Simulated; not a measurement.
# PtAs₂: the dielectric function

Sperrylite (PtAs₂), space group Pa3̄ (No. 205); a = 5.966 Å. The program computed the response with r²SCAN, for independent particles, on a mesh of 4 × 4 × 4 k-points, with Gaussian lines of 0.17 eV full width.

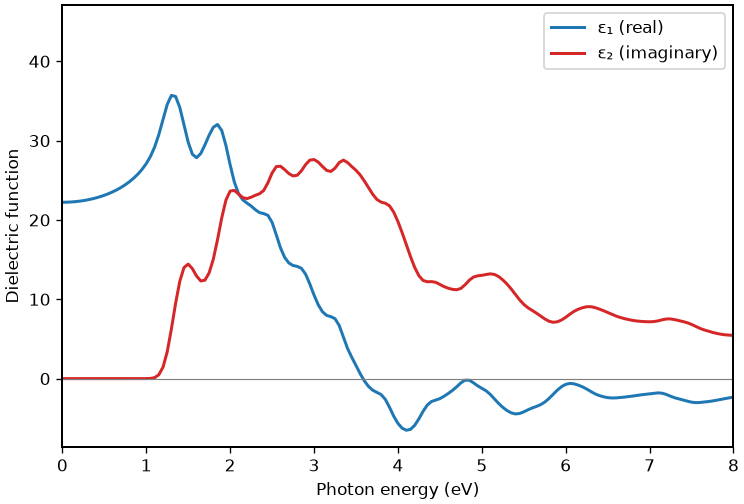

The curve of ε₁ starts from ε∞ = 22.23, which gives a refractive index of 4.71 for light well below the gap. ε₂ is largest at 3.0 eV, where it reaches 27.6, with further clear peaks at 1.5, 5.1 and 6.3 eV. ε₁ turns negative at 3.6 eV. The smallest vertical gap on the mesh is 1.24 eV.

Weak waves in the curves can still stem from the k-mesh. Local fields are left out. The smallest gap of all, 0.74 eV on the mesh, is indirect; the weak absorption that sets in there needs phonons and is missing here. Two errors of the gap work against each other: r²SCAN as a rule makes it too small, and leaving out spin–orbit coupling, which is sizeable for Pt, as a rule makes it too large.

Measured cost: 1.9 min on 8 threads of Arm Neoverse V1, shared host (SCF and optical response, r2SCAN, As2Pt, 12 atoms, k-mesh 4×4×4, cutoff 500 eV, dense mesh 4×4×4).
